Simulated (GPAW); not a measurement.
# CdSe: electron bands

Cadmoselite (CdSe), hexagonal, space group P6₃mc (No. 186), a = 4.300 Å and c = 7.020 Å. The bands below were taken from an LDA calculation by GPAW (a plane-wave cutoff of 450 eV). Dots are the computed points. Zero is the top of the valence band.

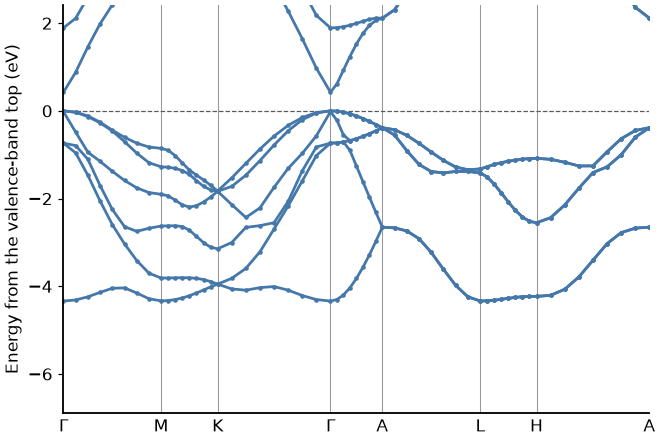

Both band edges lie at Γ on this path. The gap is 0.42 eV and direct on this path, to within 0.01 eV. The top valence bands (6 of them) reach down to −4.3 eV. LDA as a rule gives too small a gap, so the measured one is probably larger. The run leaves out spin–orbit coupling, which splits some of these bands by up to a few tenths of an eV.

| point | highest filled (eV) | lowest empty (eV) | difference (eV) |
| --- | --- | --- | --- |
| Γ | 0.00 | 0.42 | 0.42 |
| M | −0.86 | 3.03 | 3.89 |
| K | −1.83 | 4.20 | 6.03 |
| A | −0.38 | 2.11 | 2.50 |
| L | −1.33 | 2.78 | 4.10 |
| H | −1.08 | 3.61 | 4.69 |

Some of these levels lie outside the frame of the plot.

Wall times in the study that this comes from, which may hold more runs than are used here (GPAW, LDA, CdSe, 4 atoms, cutoff 450 eV), all on 8 MPI ranks of Intel Xeon Platinum 8581C at 2.10GHz (Emerald Rapids), shared host:

| run | k-mesh | wall time |
| --- | --- | --- |
| SCF | 6×6×4 | 6.5 s |
| bands | – | 11 s |

Each time is that of one step. Some steps read the files of earlier runs, which need not all be listed here.
